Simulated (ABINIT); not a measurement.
System: GaGe₃ (space group Fm-3m).

Calculation (ABINIT 10.8.3): plane-wave DFT, no spin polarisation; energies at scaled volumes of the given cell, shape and fractions fixed, counted from the fit's minimum, third-order Birch-Murnaghan fit. All runs: no spin polarisation.

- occupations: Fermi–Dirac
- smearing width: 0.05 eV

Settings that differ: r2SCAN: wave cutoff 707 eV, k mesh 4×4×4, potentials JTH-PAW-PBE-v2.0; PBEsol: wave cutoff 1090 eV, k mesh 7×7×7, potentials PseudoDojo-NC-SR-PBEsol-v0.4.1-standard.

Predict the pressure against volume, with one curve for each functional. The cases: r2SCAN; PBEsol.

The fitted equilibrium volumes, smallest first, are PBEsol 18.298, r2SCAN 19.085 Å³/atom. The fitted bulk moduli, smallest first, are r2SCAN 71.1, PBEsol 74.8 GPa. For r2SCAN, the pressure falls from 3.35 GPa at volume 18.26 Å³/atom to −4.65 GPa at 20.60 Å³/atom, and changes sign near 19.06 Å³/atom. For PBEsol, the pressure falls from 0.12 GPa at volume 18.26 Å³/atom to −6.66 GPa at 20.60 Å³/atom, and changes sign near 18.30 Å³/atom.

r2SCAN:
```csv
volume (Å³/atom),pressure (GPa)
18.26,3.35
18.65,1.61
19.04,0.06
19.43,-1.32
19.82,-2.56
20.21,-3.67
20.60,-4.65
```

PBEsol:
```csv
volume (Å³/atom),pressure (GPa)
18.26,0.12
18.65,-1.39
19.04,-2.72
19.43,-3.90
19.82,-4.93
20.21,-5.85
20.60,-6.66
```

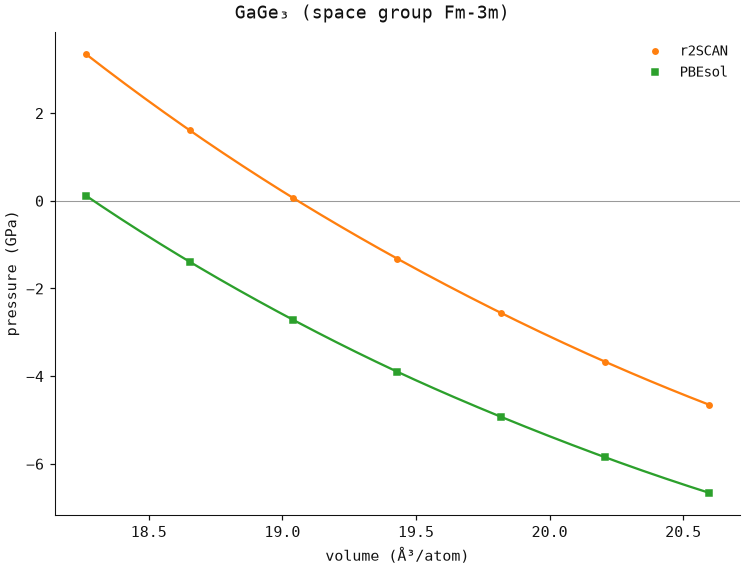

Limits of the calculation: the fit and the printed pressures don't fully agree, or the minimum lies near the end of the range (PBEsol); pressures at fixed basis lie under the slope of the energies.

Wall time of the runs with 4 atoms in the input: r2SCAN equation of state, 6.3 min on 4 MPI ranks of Arm Neoverse V1; PBEsol equation of state, 17 min on one thread of Arm Neoverse V2. Launch command of the longer: `abinit run.abi > log 2>&1`. The times give a sense of scale, and aren't a controlled comparison. The hosts were shared with other jobs.
